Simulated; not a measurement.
# CsBr: electron bands

CsBr (space group Pm3̄m, No. 221), with a = 4.286 Å. The plot shows bands calculated with the PBEsol functional and spin–orbit coupling (a plane-wave cutoff of 420 eV and 5 × 5 × 5 k-points). Dots are the computed points. Zero is the top of the valence band.

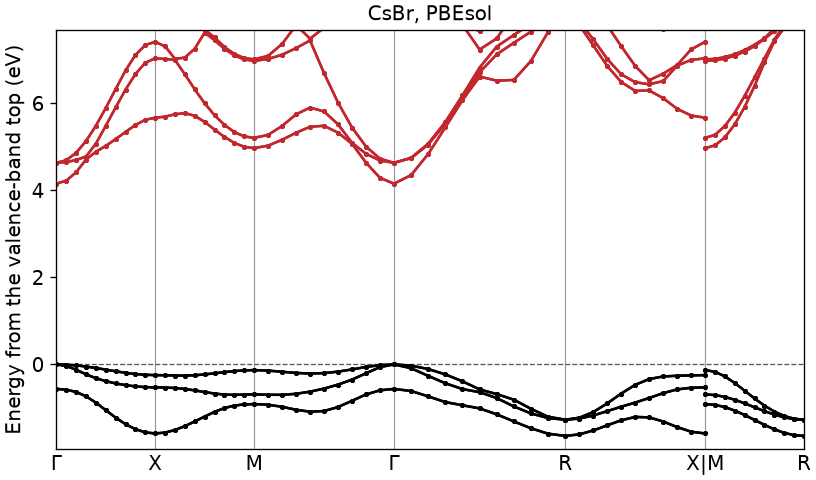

## Questions

1. Where on the path does the valence band peak?
2. Where is the bottom of the conduction band?
3. Is the gap on this path direct, and how large is it?

## Answers

1. At Γ.
2. At Γ.
3. Direct, 4.15 eV.

Gaps from PBEsol tend to fall short of measured ones, often by a third or more.

The run (SCF, optical response and bands, PBEsol, spin-orbit, CsBr, 2 atoms, k-mesh 5×5×5, cutoff 420 eV, dense mesh 8×8×8) took 1.7 min on 4 threads of Arm Neoverse N1, shared host.
